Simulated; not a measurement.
# Unstable phonons of Ge

Ge, orthorhombic, space group Cmmm (No. 65); a = 2.729 Å, b = 4.972 Å and c = 2.611 Å. The plot shows phonons computed with PBEsol+D3(BJ) by linear response on a 4 × 4 × 4 mesh of wavevectors (a plane-wave cutoff of 420 eV and 16 × 16 × 16 k-points), at the computed lattice constants.

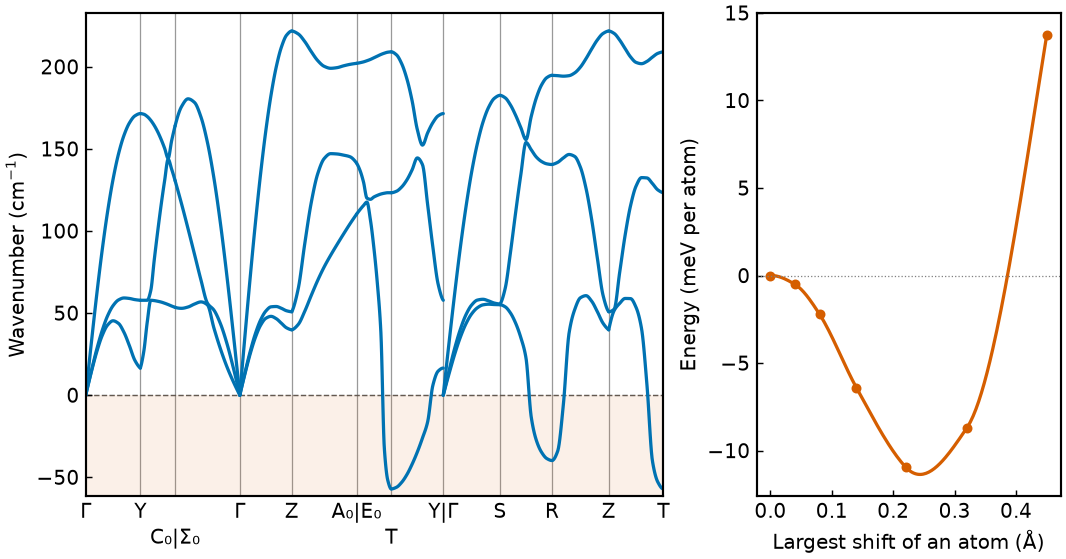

What lies below zero in the plot are imaginary frequencies. One branch dips below zero; the softest mode has 57.1i cm⁻¹, at T. A static lattice of this kind isn't a minimum of the energy with PBEsol+D3(BJ): displacing the atoms along the softest mode lowers it. The right-hand panel shows the energy as the atoms are moved along this pattern in the fixed cell: it falls to −10.9 meV per atom at a shift of about 0.22 Å and then rises again, one side of a double well.

Ge normally takes another structure (Fd3̄m).

The underlying crystal structure is not the ambient form of Ge, or its cell was measured under non-ambient conditions.

The run (DFPT phonons, PBEsol+D3(BJ), Ge, 1 atom, k-mesh 16×16×16, cutoff 420 eV, q-mesh 4×4×4) took 5.2 min on 4 threads of AMD EPYC 7R43 (Zen 3), shared host.
